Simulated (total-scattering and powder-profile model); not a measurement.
# LiMnO₂: how vibrations blur the distances

LiMnO₂ in the monoclinic space group C2/m; a = 5.441 Å, b = 2.810 Å, c = 5.358 Å and β = 116.2° (computed by DFT). G(r) was computed for X-rays from the same positions with three strengths of thermal motion, and cut at Q = 22 Å⁻¹.

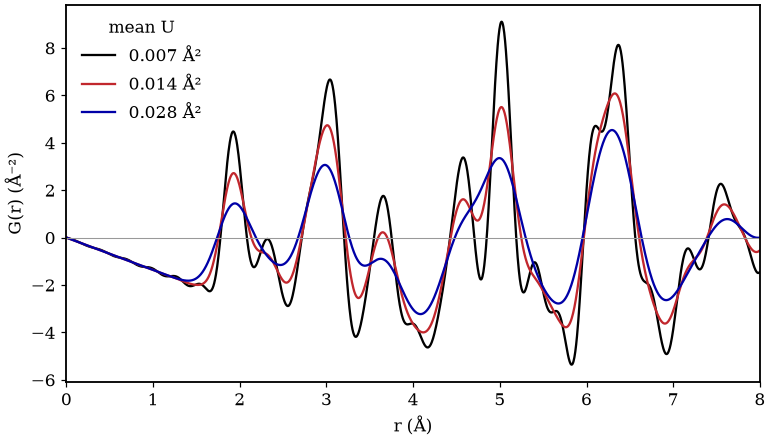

The highest peak shown, at 5.02 Å, sinks from 9.1 to 3.4 Å⁻² as the mean square displacement of the atoms (along one direction) goes from 0.007 to 0.028 Å². A pair's distance spreads by the displacements of both atoms, so its peak has the variance Uᵢ + Uⱼ; the number of pairs, and with it the area, stays. The model lets near neighbours move partly together, which keeps the first peaks sharper than the far ones. Whether LiMnO₂ takes this structure at room conditions isn't tested here.
